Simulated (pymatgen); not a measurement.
# What a change of the lattice constants does to the lines of Ag₂S

Ag₂S alpha in the monoclinic space group P2₁/c, with a = 4.231 Å, b = 6.930 Å, c = 8.290 Å and β = 110.7°. Kinematic patterns for Cu Kα radiation (1.5418 Å), computed for this cell and for copies with all axes scaled by +0.5 % and +1.0 %.

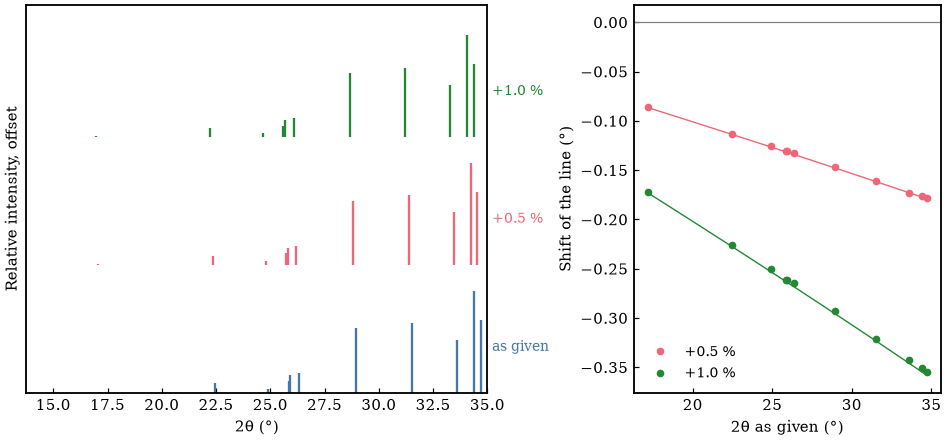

When every axis grows by 1.0 %, (011) at 17.16° moves by −0.17° and (022) at 34.72° by −0.35°. Differentiating Bragg's law gives Δ(2θ) = −2 tan θ · Δd/d (the curves on the right), so the same strain shifts lines at high angles most. That's why lattice constants are best taken from them.

Measured cost of the runs behind these results (pymatgen, X-ray powder pattern, Ag2S): 2 runs, 1.5 s each, on 1 thread of Arm Neoverse V1, shared host.
